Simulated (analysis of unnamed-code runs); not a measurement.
# Configuration-coordinate diagram: Br_O in Al₂O₃

Br on an O site (Br_O) in Al₂O₃ (R3̄c), neutral, in a supercell of 80 atoms. The excited state was held by fixing the occupations (ΔSCF, PBE). Points are runs on the straight line between the two relaxed structures, lines harmonic fits. The two panels have one scale, with a break between them.

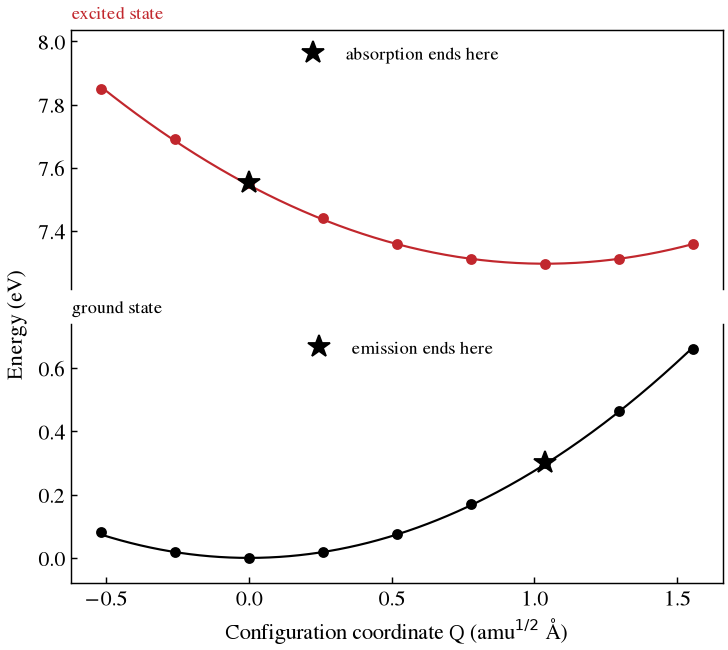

The two minima lie 1.04 amu¹ᐟ² Å apart, and the upper one is 7.30 eV higher. Absorption, straight up from the ground state's minimum, takes 7.55 eV and emission gives back 7.00 eV, so the Stokes shift is 0.56 eV. The zero-phonon line between the minima is at 7.30 eV. The curvatures amount to vibrations of 48 meV below and 44 meV above; with the relaxation energies of 0.30 and 0.25 eV this gives Huang–Rhys factors of 6.3 and 5.8. One effective coordinate stands for all vibrations here.

Unless a measurement is named, the values are calculated.

Measured cost of this study's runs, whether or not they are used above, all on 4 threads of Arm Neoverse V1, shared host:

| run | level | formula | atoms | charge | k-mesh | cutoff | runs | wall time |
| --- | --- | --- | --- | --- | --- | --- | --- | --- |
| relaxation of atoms | PBE, spin-polarised | Al32BrO47 | 80 | 0 | 1×1×1 | 420 eV | 1 | 49 s |
| relaxation of atoms | PBE | Al32BrO47 | 80 | +1 | 1×1×1 | 420 eV | 1 | 28 s |
| write-host-input (post-processing) | PBE | Al2O3 | 10 | 0 | – | – | 2 | 0.23 to 0.25 s each |
| relaxation of atoms | PBE | Al2O3 | 10 | 0 | 2×2×2 | 420 eV | 1 | 1.2 s |
| SCF and fields at the nuclei, from a saved state | PBE, spin-polarised | Al32BrO47 | 80 | 0 | 1×1×1 | 420 eV | 1 | 16 s |
| SCF, from a saved state | PBE | Al32BrO47 | 80 | +1 | 1×1×1 | 420 eV | 6 | 3.5 to 7.6 s each |
| SCF, from a saved state | PBE, spin-polarised | Al32BrO47 | 80 | 0 | 1×1×1 | 420 eV | 26 | 3.9 to 38 s each |
| SCF and bands | PBE | Al2O3 | 10 | 0 | 2×2×2 | 420 eV | 1 | 2.6 s |
| place-levels (post-processing) | PBE | Al32BrO47 | 80 | 0 | – | – | 1 | 0.21 s |
| SCF | PBE, spin-polarised | Al32BrO47 | 80 | 0 | 1×1×1 | 820 eV | 1 | 48 s |
| SCF, from a saved state | PBE, spin-polarised | Al32BrO47 | 80 | 0 | 1×1×1 | 820 eV | 4 | 43 to 47 s each |
| relaxation of atoms, from a saved state | PBE, spin-polarised | Al32BrO47 | 80 | 0 | 1×1×1 | 420 eV | 1 | 83 s |

Each time is that of one step. Some steps read the files of earlier runs, which need not all be listed here.
